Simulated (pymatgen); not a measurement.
# Co₂Mo₄C seen with X-rays and with neutrons

Co₂Mo₄C in the cubic space group Fd3̄m, a = 11.299 Å (computed by DFT). The two patterns below are simulations from the same structure, for Cu Kα radiation (1.5418 Å) and neutrons of 1 Å (without magnetic scattering). The axis Q = 4π sin θ/λ doesn’t depend on the wavelength, so lines of the same planes stand at the same place.

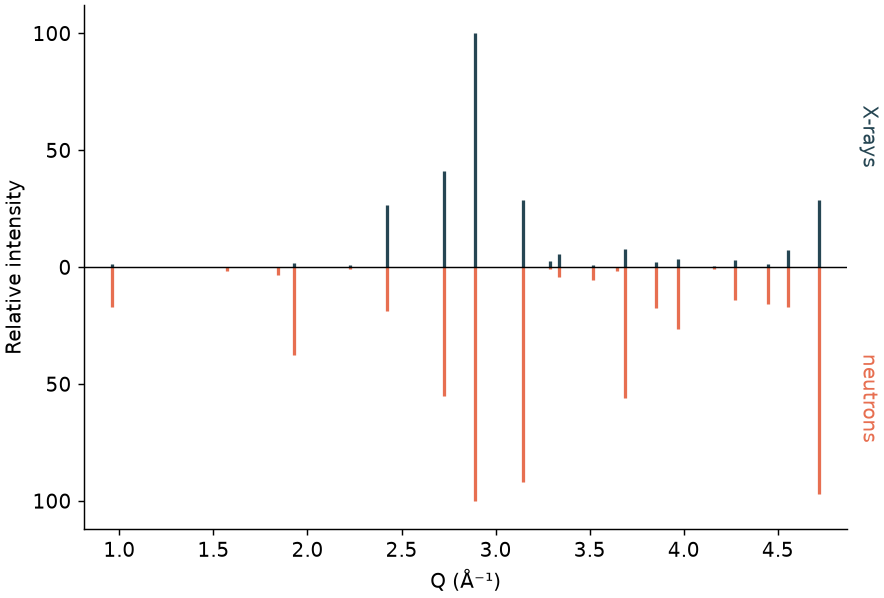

(511), at d = 2.175 Å, is the strongest line with both in the range shown. (822) goes from 29 % with X-rays to 97 % with neutrons. X-rays scatter from electrons, so Mo with 42 of them outweighs C with 6, and the atoms' scattering falls off towards high Q. Neutrons scatter from nuclei, without such a fall-off, and with scattering lengths that have nothing to do with the number of electrons: 6.7 fm for Mo, 2.5 fm for Co and 6.6 fm for C. The X-ray pattern was computed with B factors of 1.2 to 2.4 Å², the neutron pattern with the atoms at rest. Both patterns are scaled to their strongest line in the range shown; lines under about 0.5 % are missing. Whether Co₂Mo₄C takes this structure at room conditions isn't tested here.

Wall times of the underlying runs (pymatgen, Co2Mo4C), all on 1 thread of Arm Neoverse N1, shared host:

| run | wall time |
| --- | --- |
| X-ray powder pattern | 3.3 s |
| neutron powder pattern | 3.3 s |
